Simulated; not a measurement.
# Relaxation around Br on the O site in Al₂O₃

Br on the O site in Al₂O₃, a crystal with space group R3̄c: neutral, in a supercell of 80 atoms whose total spin moment was set to 1 μB. The atoms were relaxed with PBEsol.

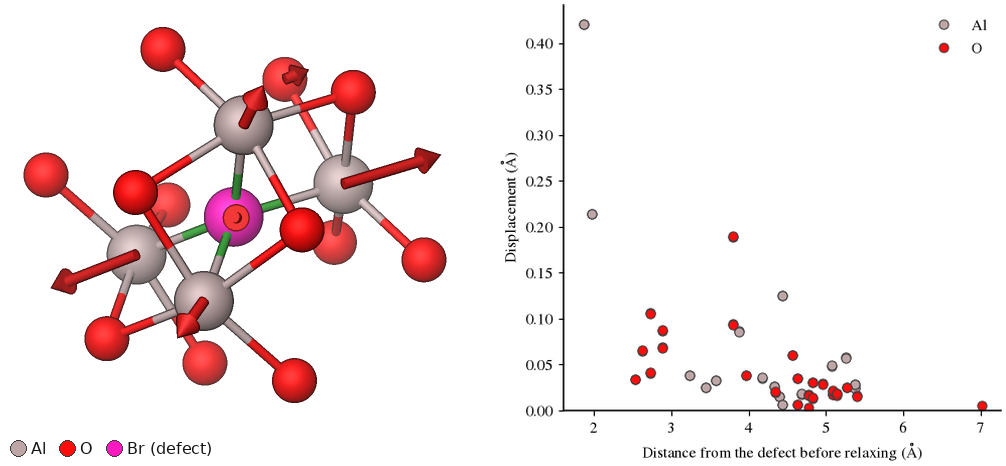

Left: the surroundings of the defect before relaxing, with arrows 4 times as long as the displacements. Right: how far each other atom moves.

The nearest neighbours of the Br atom are four Al. Their distance from it grows from 1.92 to 2.26 Å on average. Br itself leaves the site's centre by 0.18 Å. The largest displacement of another atom is 0.42 Å; beyond 4.8 Å, half the shortest distance between a defect and its periodic image, no atom moves by more than 0.06 Å.

Run time: 98 s on 4 threads of Intel Xeon Platinum 8259CL at 2.50GHz (Skylake/Cascade Lake), shared host (relaxation of atoms, PBEsol, spin-polarised, Al32BrO47, 80 atoms, k-mesh 1×1×1, cutoff 420 eV).
